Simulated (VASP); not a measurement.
**GW-BSE spectrum of WO3**

What does the electron-hole attraction do to the spectrum of WO3? The cell has space group P4/ncc. The start is a cell from a database of measured crystal structures.

Main program and level: VASP 6.6.1; LDA, no spin polarisation; plane waves and PAW (W_sv_GW, O_GW), in the first sound run; inputs show where later runs differ.

### 1. Set-up

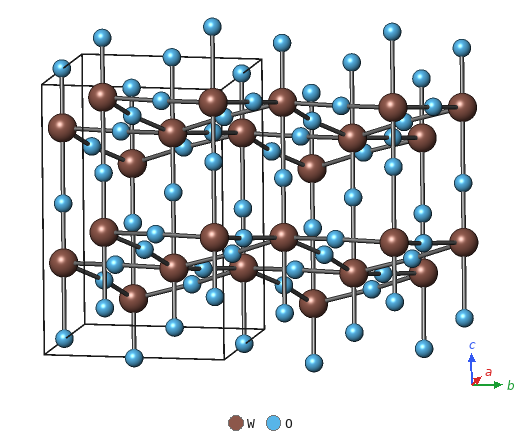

The cell as given, slightly off an axis (tungsten brown, oxygen blue). 2×2×1 cells are drawn. Some periodic images of atoms are drawn too.

### 2. Ground state

The orbitals come from a self-consistent LDA run with a tight EDIFF and a narrow smearing. KPOINTS_OPT adds the bands along a path, which shows whether the mesh holds the band edges.

File INCAR:

```
SYSTEM = WO3
PREC = Accurate
ENCUT = 440
EDIFF = 1E-08
NELM = 100
ISMEAR = 0
SIGMA = 0.01
LREAL = .FALSE.
ALGO = Normal
GGA = CA
NBANDS = 80
LASPH = .TRUE.
LORBIT = 11
LWAVE = .TRUE.
LCHARG = .FALSE.
KPAR = 4
```

File POSCAR:

```
WO3
1.0
    5.2885000000      0.0000000000      0.0000000000
    0.0000000000      5.2885000000      0.0000000000
    0.0000000000      0.0000000000      7.8626000000
W O
4 12
Direct
    0.5000000000      0.0000000000      0.2832000000
    0.0000000000      0.5000000000      0.2168000000
    0.0000000000      0.5000000000      0.7168000000
    0.5000000000      0.0000000000      0.7832000000
    0.2251000000      0.7749000000      0.2500000000
    0.7251000000      0.7251000000      0.2500000000
    0.7749000000      0.2251000000      0.2500000000
    0.2749000000      0.2749000000      0.2500000000
    0.2749000000      0.7251000000      0.7500000000
    0.7749000000      0.7749000000      0.7500000000
    0.7251000000      0.2749000000      0.7500000000
    0.2251000000      0.2251000000      0.7500000000
    0.5000000000      0.0000000000      0.0030000000
    0.0000000000      0.5000000000      0.4970000000
    0.0000000000      0.5000000000      0.9970000000
    0.5000000000      0.0000000000      0.5030000000
```

File KPOINTS:

```
Automatic mesh
0
Gamma
4 4 2
0 0 0
```

File KPOINTS_OPT:

```
Line mode
8
Line-mode
Reciprocal
  0.00000000   0.00000000   0.00000000 GAMMA
  0.00000000   0.50000000   0.00000000 X

  0.00000000   0.50000000   0.00000000 X
  0.50000000   0.50000000   0.00000000 M

  0.50000000   0.50000000   0.00000000 M
  0.00000000   0.00000000   0.00000000 GAMMA

  0.00000000   0.00000000   0.00000000 GAMMA
  0.00000000   0.00000000   0.50000000 Z

  0.00000000   0.00000000   0.50000000 Z
  0.00000000   0.50000000   0.50000000 R

  0.00000000   0.50000000   0.50000000 R
  0.50000000   0.50000000   0.50000000 A

  0.50000000   0.50000000   0.50000000 A
  0.00000000   0.00000000   0.50000000 Z

  0.00000000   0.50000000   0.00000000 X
  0.00000000   0.50000000   0.50000000 R

  0.50000000   0.50000000   0.00000000 M
  0.50000000   0.50000000   0.50000000 A
```

The projector-augmented-wave data sets are W_sv_GW and O_GW (LDA family, release 64).

On the command line:

```bash
> mpirun -np 8 vasp_std
```

Log:

```text
[banner, memory and clock lines left out]
running    8 mpi-ranks, on    1 nodes
 distrk:  each k-point on    2 cores,    4 groups
 distr:  one band on    1 cores,    2 groups

 POSCAR found type information on POSCAR W O
 POSCAR found :  2 types and      16 ions
|                                                                             |
|           W    W    AA    RRRRR   N    N  II  N    N   GGGG   !!!           |
|           W    W   A  A   R    R  NN   N  II  NN   N  G    G  !!!           |
|           W    W  A    A  R    R  N N  N  II  N N  N  G       !!!           |
|           W WW W  AAAAAA  RRRRR   N  N N  II  N  N N  G  GGG   !            |
|           WW  WW  A    A  R   R   N   NN  II  N   NN  G    G                |
|           W    W  A    A  R    R  N    N  II  N    N   GGGG   !!!           |
|                                                                             |
|     For optimal performance we recommend to set                             |
|       NCORE = 2 up to number-of-cores-per-socket                            |
|     NCORE specifies how many cores store one orbital (NPAR=cpu/NCORE).      |
|     This setting can greatly improve the performance of VASP for DFT.       |
|     The default, NCORE=1 might be grossly inefficient on modern             |
|     multi-core architectures or massively parallel machines. Do your        |
|     Unfortunately you need to use the default for GW and RPA                |
|     calculations (for HF NCORE is supported but not extensively tested      |
|     yet).                                                                   |
|                                                                             |

 LDA part: xc-table for (Slater(with rela. corr.)+CA(PZ))
 , standard interpolation
 POSCAR, INCAR and KPOINTS ok, starting setup
 FFT: planning ... GRIDC
 FFT: planning ... GRID_SOFT
 FFT: planning ... GRID
 WAVECAR not read
 entering main loop
       N       E                     dE             d eps       ncg     rms          rms(c)
DAV:   1     0.153440217805E+04    0.15344E+04   -0.68636E+04  1992   0.142E+03
DAV:   2    -0.749299269185E+02   -0.16093E+04   -0.15381E+04  2904   0.643E+02
DAV:   3    -0.208251511342E+03   -0.13332E+03   -0.13210E+03  2488   0.173E+02
DAV:   4    -0.213197530587E+03   -0.49460E+01   -0.49297E+01  2760   0.328E+01
DAV:   5    -0.213327932250E+03   -0.13040E+00   -0.13031E+00  2568   0.495E+00    0.153E+02
DAV:   6    -0.170155022053E+03    0.43173E+02   -0.19898E+02  2864   0.723E+01    0.210E+02
DAV:   7    -0.173747107948E+03   -0.35921E+01   -0.13048E+01  2688   0.166E+01    0.189E+02
DAV:   8    -0.179669098336E+03   -0.59220E+01   -0.68169E+01  2696   0.431E+01    0.319E+02
DAV:   9    -0.168707491187E+03    0.10962E+02   -0.31041E+01  2320   0.262E+01    0.333E+02
DAV:  10    -0.169125861833E+03   -0.41837E+00   -0.49987E+00  2824   0.112E+01    0.217E+02
DAV:  11    -0.168028207307E+03    0.10977E+01   -0.24220E+00  2648   0.836E+00    0.454E+01
DAV:  12    -0.168035625885E+03   -0.74186E-02   -0.18495E-01  2696   0.277E+00    0.137E+01
DAV:  13    -0.168031629183E+03    0.39967E-02   -0.53688E-02  2712   0.135E+00    0.413E+00
DAV:  14    -0.168030424697E+03    0.12045E-02   -0.37155E-03  2608   0.329E-01    0.452E+00
DAV:  15    -0.168028777784E+03    0.16469E-02   -0.86464E-03  2696   0.490E-01    0.156E+00
DAV:  16    -0.168028658391E+03    0.11939E-03   -0.99729E-04  2776   0.182E-01    0.719E-02
DAV:  17    -0.168028640603E+03    0.17788E-04   -0.31578E-05  2368   0.293E-02    0.197E-02
DAV:  18    -0.168028638214E+03    0.23885E-05   -0.75092E-06  2744   0.123E-02    0.776E-02
DAV:  19    -0.168028638257E+03   -0.42350E-07   -0.70226E-07  2784   0.371E-03    0.473E-03
DAV:  20    -0.168028638189E+03    0.67641E-07   -0.17634E-07  2616   0.266E-03    0.224E-03
DAV:  21    -0.168028638190E+03   -0.70213E-09   -0.26053E-08  1560   0.828E-04
   1 F= -.16802864E+03 E0= -.16802864E+03  d E =-.452926E-66
 Start KPOINTS_OPT (optional k-point list driver)
k-point batch [1-12\72]
       N       E                     dE             ncg
DAV:   1    -0.304364534263E+04   -0.21675E+05     2016
DAV:   2    -0.217353217808E+05   -0.18692E+05     2800
DAV:   3    -0.233065764368E+05   -0.15713E+04     2632
DAV:   4    -0.233720138776E+05   -0.65437E+02     2872
DAV:   5    -0.233733871128E+05   -0.13732E+01     2600
DAV:   6    -0.233734439568E+05   -0.56844E-01     3008
DAV:   7    -0.233734451412E+05   -0.11845E-02     2720
DAV:   8    -0.233734451837E+05   -0.42492E-04     2880
DAV:   9    -0.233734451865E+05   -0.27655E-05     2584
DAV:  10    -0.233734451867E+05   -0.23723E-06     1888
DAV:  11    -0.233734451867E+05   -0.26706E-07     1592
DAV:  12    -0.233734451867E+05   -0.71668E-08     1488
[...]
k-point batch [61-72\72]
       N       E                     dE             ncg
DAV:   1    -0.289690700501E+04   -0.38178E+05     2016
DAV:   2    -0.217733287539E+05   -0.18876E+05     2888
DAV:   3    -0.233642702738E+05   -0.15909E+04     2616
DAV:   4    -0.234245616816E+05   -0.60291E+02     2824
DAV:   5    -0.234261694209E+05   -0.16077E+01     2632
DAV:   6    -0.234262181870E+05   -0.48766E-01     2880
DAV:   7    -0.234262192815E+05   -0.10946E-02     2712
DAV:   8    -0.234262193261E+05   -0.44586E-04     2936
DAV:   9    -0.234262193277E+05   -0.15435E-05     2408
DAV:  10    -0.234262193278E+05   -0.11507E-06     1936
DAV:  11    -0.234262193278E+05   -0.13169E-08     1560
 writing wavefunctions
```

Elapsed: 3.4 min, on 8 MPI ranks of Intel Xeon Platinum 8488C (Sapphire Rapids), shared host; peak memory 2.4 GiB; 27 min of CPU time.

The logs omit lines about the potential files and the build; timing stands in the text.

Parts of OUTCAR (step 2):

```text
ion  position               nearest neighbor table
   1  0.500  0.000  0.283-  16 1.73   6 1.90   7 1.90   8 1.90   5 1.90  13 2.20
   2  0.000  0.500  0.217-  15 1.73   6 1.90   7 1.90   8 1.90   5 1.90  14 2.20
   3  0.000  0.500  0.717-  14 1.73  10 1.90  11 1.90  12 1.90   9 1.90  15 2.20
   4  0.500  0.000  0.783-  13 1.73  10 1.90  11 1.90  12 1.90   9 1.90  16 2.20
   5  0.225  0.775  0.250-   1 1.90   2 1.90
   6  0.725  0.725  0.250-   1 1.90   2 1.90
   7  0.775  0.225  0.250-   1 1.90   2 1.90
   8  0.275  0.275  0.250-   1 1.90   2 1.90
   9  0.275  0.725  0.750-   3 1.90   4 1.90
  10  0.775  0.775  0.750-   3 1.90   4 1.90
  11  0.725  0.275  0.750-   3 1.90   4 1.90
  12  0.225  0.225  0.750-   3 1.90   4 1.90
  13  0.500  0.000  0.003-   4 1.73   1 2.20
  14  0.000  0.500  0.497-   3 1.73   2 2.20
  15  0.000  0.500  0.997-   2 1.73   3 2.20
  16  0.500  0.000  0.503-   1 1.73   4 2.20

  LATTYP: Found a simple tetragonal cell.
 ALAT       =     5.2885000000
 C/A-ratio  =     1.4867353692

 Subroutine GETGRP returns: Found 16 space group operations
 (whereof  4 operations were pure point group operations)

The static configuration has the point symmetry S_4 .
 The point group associated with its full space group is D_4h.

 Found     12 irreducible k-points:

   k-points           NKPTS =     12   k-points in BZ     NKDIM =     12   number of bands    NBANDS=     80

   dimension x,y,z NGX =    36 NGY =   36 NGZ =   54
   dimension x,y,z NGXF=    72 NGYF=   72 NGZF=  108

   ENCUT  =  440.0 eV  32.34 Ry    5.69 a.u.   9.05  9.05 13.45*2*pi/ulx,y,z

   NELECT =     128.0000    total number of electrons

 k-points in reciprocal lattice and weights: Automatic mesh
   0.00000000  0.00000000  0.00000000       0.031
   0.25000000  0.00000000  0.00000000       0.125
   0.50000000  0.00000000  0.00000000       0.062
   0.25000000  0.25000000  0.00000000       0.125
   0.50000000  0.25000000  0.00000000       0.125
   0.50000000  0.50000000  0.00000000       0.031
   0.00000000  0.00000000  0.50000000       0.031
   0.25000000  0.00000000  0.50000000       0.125
   0.50000000  0.00000000  0.50000000       0.062
   0.25000000  0.25000000  0.50000000       0.125
   0.50000000  0.25000000  0.50000000       0.125
   0.50000000  0.50000000  0.50000000       0.031

 average (electrostatic) potential at core
       1 -94.7655       2 -94.7655       3 -94.7655       4 -94.7655       5 -73.4897
       6 -73.4897       7 -73.4897       8 -73.4897       9 -73.4897      10 -73.4897
      11 -73.4897      12 -73.4897      13 -73.8849      14 -73.8849      15 -73.8849
      16 -73.8849

 E-fermi :   1.7832

 k-point     1 :       0.0000    0.0000    0.0000
  band No.  band energies     occupation
    ...
     60       0.6896      2.00000
     61       1.4213      2.00000
     62       1.4213      2.00000
     63       1.6612      2.00000
     64       1.6617      2.00000
     65       2.3690      0.00000
     66       2.3760      0.00000
     67       3.3892      0.00000
     68       3.3892      0.00000
     69       5.6547      0.00000
    ...

 k-point     2 :       0.2500    0.0000    0.0000
  band No.  band energies     occupation
    ...
     60       0.6633      2.00000
     61       1.2803      2.00000
     62       1.3660      2.00000
     63       1.4490      2.00000
     64       1.4508      2.00000
     65       3.5314      0.00000
     66       3.5586      0.00000
     67       3.8879      0.00000
     68       4.0599      0.00000
     69       5.7641      0.00000
    ...

 k-point     3 :       0.5000    0.0000    0.0000
  band No.  band energies     occupation
    ...
     60       0.9192      2.00000
     61       0.9961      2.00000
     62       0.9961      2.00000
     63       1.1409      2.00000
     64       1.1409      2.00000
     65       4.9298      0.00000
     66       4.9298      0.00000
     67       5.0513      0.00000
     68       5.0513      0.00000
     69       5.2536      0.00000
    ...

  Total       -9.7928045     -9.7928045     -1.4499823      0.0000000      0.0000000      0.0000000
  in kB      -71.3487661    -71.3487661    -10.5643334      0.0000000      0.0000000      0.0000000
  external PRESSURE =     -51.0872885 kB  Pullay stress =       0.0000000 kB

  energy-cutoff  :      440.00
  volume of cell :      219.90
      direct lattice vectors                 reciprocal lattice vectors
     5.288500000  0.000000000  0.000000000     0.189089534  0.000000000  0.000000000
     0.000000000  5.288500000  0.000000000     0.000000000  0.189089534  0.000000000
     0.000000000  0.000000000  7.862600000     0.000000000  0.000000000  0.127184392

 POSITION                                       TOTAL-FORCE (eV/Angst)
 -----------------------------------------------------------------------------------
      2.64425      0.00000      2.22669         0.000000      0.000000     -1.032824
      0.00000      2.64425      1.70461        -0.000000      0.000000      1.032824
      0.00000      2.64425      5.63591        -0.000000      0.000000      1.032824
      2.64425      0.00000      6.15799         0.000000      0.000000     -1.032824
      1.19044      4.09806      1.96565         0.018713     -0.018713     -0.000000
      3.83469      3.83469      1.96565         0.018713      0.018713     -0.000000
      4.09806      1.19044      1.96565        -0.018713      0.018713     -0.000000
      1.45381      1.45381      1.96565        -0.018713     -0.018713     -0.000000
      1.45381      3.83469      5.89695        -0.018713      0.018713     -0.000000
      4.09806      4.09806      5.89695        -0.018713     -0.018713     -0.000000
      3.83469      1.45381      5.89695         0.018713     -0.018713     -0.000000
      1.19044      1.19044      5.89695         0.018713      0.018713     -0.000000
      2.64425      0.00000      0.02359         0.000000      0.000000      1.106480
      0.00000      2.64425      3.90771         0.000000      0.000000     -1.106480
      0.00000      2.64425      7.83901        -0.000000      0.000000     -1.106480
      2.64425      0.00000      3.95489        -0.000000      0.000000      1.106480
 -----------------------------------------------------------------------------------
    total drift:                                0.000000      0.000000      0.000000

  FREE ENERGIE OF THE ION-ELECTRON SYSTEM (eV)
  ---------------------------------------------------
  free  energy   TOTEN  =      -168.0286381898 eV

  energy  without entropy=     -168.0286381898  energy(sigma->0) =     -168.02863819

 total charge
# of ion       s       p       d       f       tot
--------------------------------------------------
    1        3.264   6.096   2.766   0.283  12.409
    2        3.264   6.096   2.766   0.283  12.409
    3        3.264   6.096   2.766   0.283  12.409
    4        3.264   6.096   2.766   0.283  12.409
    5        1.540   3.470   0.000   0.000   5.011
    6        1.540   3.470   0.000   0.000   5.011
    7        1.540   3.470   0.000   0.000   5.011
    8        1.540   3.470   0.000   0.000   5.011
    9        1.540   3.470   0.000   0.000   5.011
   10        1.540   3.470   0.000   0.000   5.011
   11        1.540   3.470   0.000   0.000   5.011
   12        1.540   3.470   0.000   0.000   5.011
   13        1.555   3.439   0.000   0.000   4.995
   14        1.555   3.439   0.000   0.000   4.995
   15        1.555   3.439   0.000   0.000   4.995
   16        1.555   3.439   0.000   0.000   4.995
--------------------------------------------------
tot         31.600  65.906  11.064   1.130 109.701

[... 3 further parts left out ...]
```

Numbers from this step:

```yaml
free_energy_toten: -168.0286 eV
fermi_energy: 1.783 eV
pressure: -5.109 GPa
least_gap_on_mesh_and_path: 0.7044 eV
least_direct_gap_on_mesh_and_path: 0.706 eV
```

The highest empty bands on the path are converged less tightly, to about 0.1 eV. Electronic bands along the path, in eV, zero at the valence-band top; v1 is the highest filled band, c1 the lowest empty one:

| point | v4 | v3 | v2 | v1 | c1 | c2 | c3 | c4 |
| --- | --- | --- | --- | --- | --- | --- | --- | --- |
| Γ | -0.24 | -0.24 | 0.00 | 0.00 | 0.70 | 0.71 | 1.72 | 1.72 |
| X | -0.67 | -0.67 | -0.52 | -0.52 | 3.27 | 3.27 | 3.39 | 3.39 |
| M | -1.32 | -1.32 | -0.25 | -0.25 | 1.83 | 1.83 | 4.05 | 4.05 |
| Γ | -0.24 | -0.24 | 0.00 | 0.00 | 0.70 | 0.71 | 1.72 | 1.72 |
| Z | -0.84 | -0.84 | 0.00 | 0.00 | 0.71 | 0.71 | 2.91 | 2.91 |
| R | -0.65 | -0.65 | -0.65 | -0.65 | 3.43 | 3.43 | 3.43 | 3.43 |
| A | -0.88 | -0.88 | -0.88 | -0.88 | 2.99 | 2.99 | 2.99 | 2.99 |
| Z | -0.84 | -0.84 | 0.00 | 0.00 | 0.71 | 0.71 | 2.91 | 2.91 |
| jump to X | -0.67 | -0.67 | -0.52 | -0.52 | 3.27 | 3.27 | 3.39 | 3.39 |
| R | -0.65 | -0.65 | -0.65 | -0.65 | 3.43 | 3.43 | 3.43 | 3.43 |
| jump to M | -1.32 | -1.32 | -0.25 | -0.25 | 1.83 | 1.83 | 4.05 | 4.05 |
| A | -0.88 | -0.88 | -0.88 | -0.88 | 2.99 | 2.99 | 2.99 | 2.99 |

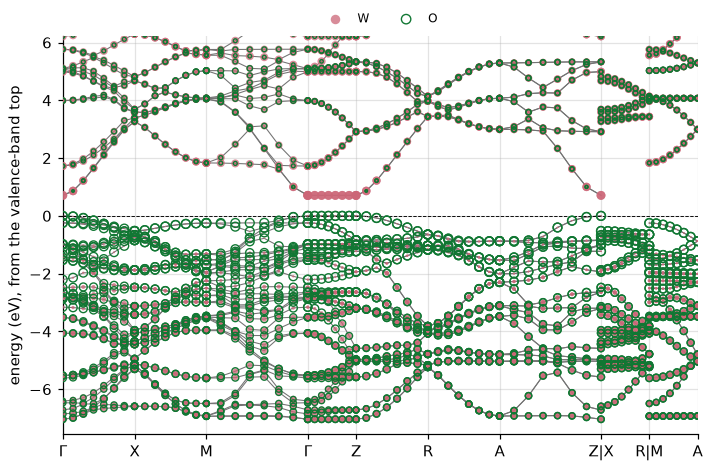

Electronic bands along the path; dots are coloured as in the legend, and their area grows with the weight.

The cell has a gap of 0.704 eV on mesh and path and a pressure of -5.1 GPa, which holds the misfit of the given cell and coordinates with this functional, and any error of cutoff, mesh and data sets. Spin-orbit coupling is left out, which can shift or reorder these edges. Forces of up to 1.1 eV/Å remain in these settings.

[end of part 1 of 3]

[Lines on the potential files, build, host, timing and source positions are cut from VASP's logs without a mark.]

[Logs are printed without paths, hosts, clocks, repeated set-up lines and the standing remarks that a program may print on its own settings, such as how far it seeks lower states.]

[Hosts, paths, dates, database ids (printed as entryN), source tags and the programs' standing remarks are cut or masked in the printed files.]

[Pressures printed for these runs are not shown converged in the cutoff: they can be off by several GPa and have the wrong sign.]

[In band tables of VASP the shares of atoms and orbitals are scaled to a sum of 1 inside the atoms' spheres.]
